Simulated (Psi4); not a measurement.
# M06-2X/aug-cc-pVTZ run of H2S (hydrogen sulfide)

Aim: the vertical singlet–triplet gap of H2S (hydrogen sulfide) at M06-2X/aug-cc-pVTZ, from 2 runs. The job is set up through a Python script.

Program for the calculation: Psi4 1.11.

**Measured values to compare with.**

From NIST CCCBDB, for the gas: dipole moment 0.97 D.

The results are compared with them further down.

## 1. Starting point

H2S: 3 atoms, total charge 0, spin state singlet. As SMILES, `S`. The shape is that of a PBE0-D4/def2-TZVP optimisation.

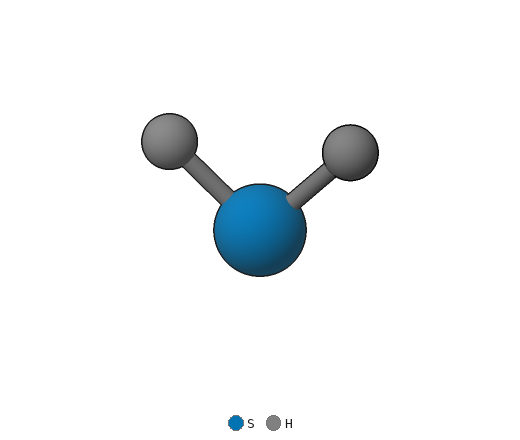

Viewed from a chosen angle; sulfur blue, hydrogen grey.

## 2. The energy at M06-2X/aug-cc-pVTZ

File h2s.xyz:

```xyz
3
H2S
S      0.495500    -0.280600     0.243900
H      0.097900     0.997700     0.162400
H     -0.593400    -0.717100    -0.406300
```

File calc.py:

```python
import psi4

psi4.set_memory(1600000000)
psi4.set_num_threads(1)
psi4.set_output_file('psi4.out', False)

with open('h2s.xyz') as f:
    atoms = ''.join(f.readlines()[2:])
geom = psi4.geometry('0 1\n' + atoms + 'symmetry c1\nno_reorient\nno_com')

psi4.set_options({
    'basis': 'aug-cc-pVTZ',
    'puream': True,
    'e_convergence': 1e-09,
    'd_convergence': 1e-08,
    'scf_type': 'pk',
    'dft_radial_points': 99,
    'dft_spherical_points': 590,
})

e_tot, wfn = psi4.energy('m06-2x', return_wfn=True)
psi4.oeprop(wfn, 'LOWDIN_CHARGES', 'DIPOLE', 'WIBERG_LOWDIN_INDICES')
print(f'total energy {e_tot:.8f} hartree = {e_tot * 27.211386:.5f} eV')
```

On the command line:

```bash
$ python calc.py
```

psi4.out:

```text
[...]
  Running in c1 symmetry.
[...]
  Nuclear repulsion =   12.899079478906824
[...]
  Multiplicity = 1
[...]
  Nalpha       = 9
  Nbeta        = 9
[...]
    Number of basis functions: 96
[...]
   @RKS iter   1:  -399.34727624087185   -1.88746e-01   3.03303e-03 DIIS/ADIIS
[...]
   @RKS iter   8:  -399.38698656202683   -7.21343e-11   9.24107e-09 DIIS
[...]
    Orbital Energies [Eh]
    ---------------------
    Doubly Occupied:
       1A    -89.937787     2A     -8.274700     3A     -6.194481
       4A     -6.192637     5A     -6.188985     6A     -0.831043
       7A     -0.505264     8A     -0.428583     9A     -0.322066
[...]
  @RKS Final Energy:  -399.38698656202683
   => Energetics <=
    Nuclear Repulsion Energy =             12.8990794789068239
    One-Electron Energy =                -576.7189207447160015
    Two-Electron Energy =                 176.9316725695762500
    DFT Exchange-Correlation Energy =     -12.4988178657939013
    Empirical Dispersion Energy =           0.0000000000000000
    VV10 Nonlocal Energy =                  0.0000000000000000
    Total Energy =                       -399.3869865620268342
[...]
 Multipole Moments:
 ------------------------------------------------------------------------------------
     Multipole            Electronic (a.u.)      Nuclear  (a.u.)        Total (a.u.)
 ------------------------------------------------------------------------------------
 L = 1.  Multiply by 2.5417464519 to convert [e a0] to [Debye]
 Dipole X            :        -14.3662436           14.0453894           -0.3208542
 Dipole Y            :          8.1355678           -7.9538573            0.1817105
 Dipole Z            :         -7.0714958            6.9135630           -0.1579328
 Magnitude           :                                                    0.4011345
[...]
```

Standard output:

```text
total energy -399.38698656 hartree = -10867.87345 eV
```

Run time: 12 s. Hardware: 1 thread of Intel Xeon 6975P-C (Granite Rapids), shared host; peak memory 0.96 GiB.

## 3. The triplet: energy and forces at UM06-2X/aug-cc-pVTZ

File h2s.py:

```python
import psi4

psi4.set_memory(1600000000)
psi4.set_num_threads(1)
psi4.set_output_file('output.dat', False)

geom = psi4.geometry("""
0 3
S      0.495500    -0.280600     0.243900
H      0.097900     0.997700     0.162400
H     -0.593400    -0.717100    -0.406300
symmetry c1
no_reorient
no_com
""")

options = {'reference': 'uks', 'puream': True, 'e_convergence': 1e-09, 'd_convergence': 1e-08, 'scf_type': 'pk', 'dft_radial_points': 99, 'dft_spherical_points': 590, 'maxiter': 100}
psi4.set_options(options)

result = psi4.gradient('m06-2x/aug-cc-pVTZ', molecule=geom)
print('gradient / Eh bohr^-1')
print(result.np.round(6))
```

On the command line:

```bash
$ python h2s.py
```

output.dat:

```text
[...]
  Running in c1 symmetry.
[...]
  Nuclear repulsion =   12.899079478906824
[...]
  Multiplicity = 3
[...]
  Nalpha       = 10
  Nbeta        = 8
[...]
    Number of basis functions: 96
[...]
   @UKS iter   1:  -399.15805759070935    4.72701e-04   2.00334e-03 DIIS/ADIIS
[...]
   @UKS iter  15:  -399.17324564301339   -7.25151e-10   3.39312e-09 DIIS
[...]
   @S^2 Observed:                2.004852710E+00
[...]
    Orbital Energies [Eh]
    ---------------------
    Alpha Occupied:
       1A    -90.019564     2A     -8.345752     3A     -6.276618
       4A     -6.264442     5A     -6.261137     6A     -0.896833
       7A     -0.549530     8A     -0.482619     9A     -0.417104
      10A     -0.114296
    Alpha Virtual:
      11A     -0.014443    12A      0.023796    13A      0.045898
      14A      0.049757    15A      0.065549    16A      0.093138
      17A      0.127719    18A      0.150648    19A      0.161740
      20A      0.165516    21A      0.229118    22A      0.252876
      23A      0.296483    24A      0.302893    25A      0.307277
[...]
  @UKS Final Energy:  -399.17324564301339
   => Energetics <=
    Nuclear Repulsion Energy =             12.8990794789068239
    One-Electron Energy =                -575.5304480318660580
    Two-Electron Energy =                 175.9402507441493242
    DFT Exchange-Correlation Energy =     -12.4821278342034905
    Empirical Dispersion Energy =           0.0000000000000000
    VV10 Nonlocal Energy =                  0.0000000000000000
    Total Energy =                       -399.1732456430133311
[...]
 Multipole Moments:
 ------------------------------------------------------------------------------------
     Multipole            Electronic (a.u.)      Nuclear  (a.u.)        Total (a.u.)
 ------------------------------------------------------------------------------------
 L = 1.  Multiply by 2.5417464519 to convert [e a0] to [Debye]
 Dipole X            :        -14.1271979           14.0453894           -0.0818085
 Dipole Y            :          8.0055842           -7.9538573            0.0517269
 Dipole Z            :         -6.9532461            6.9135630           -0.0396831
 Magnitude           :                                                    0.1046090
[...]
  -Total Gradient:
     Atom            X                  Y                   Z
    ------   -----------------  -----------------  -----------------
       1       -0.086714011262     0.048402057070    -0.042759569255
       2        0.034294727717    -0.045943889275     0.014004548402
       3        0.052432577048    -0.002465284883     0.028761608885
[...]
```

On the terminal:

```text
gradient / Eh bohr^-1
[[-0.086714  0.048402 -0.04276 ]
 [ 0.034295 -0.045944  0.014005]
 [ 0.052433 -0.002465  0.028762]]
```

It took 33 s on 1 thread of Intel Xeon 6975P-C (Granite Rapids), shared host; peak memory 0.96 GiB.

## 4. Outcome

At M06-2X/aug-cc-pVTZ:

| quantity | value |
| --- | --- |
| singlet: total energy | -399.38699 Eh |
| singlet: dipole moment | 1.02 D |
| singlet: HOMO energy | -8.76 eV |
| singlet: LUMO energy | -0.21 eV |
| singlet: HOMO–LUMO gap | 8.56 eV |
| triplet: total energy | -399.17325 Eh |
| triplet: dipole moment | 0.27 D |
| triplet: HOMO energy (highest over α and β) | -3.11 eV |
| triplet: ⟨S²⟩ | 2.005 |
| triplet: largest force on an atom | 5.560 eV/Å |
| vertical energy of the triplet above the singlet | 5.816 eV |

In words: At this shape the triplet lies 5.82 eV (561 kJ/mol) above the singlet. At M06-2X/aug-cc-pVTZ: The measured dipole moment is 0.97 D (NIST CCCBDB); the computed value is 0.05 D (5 %) too high.
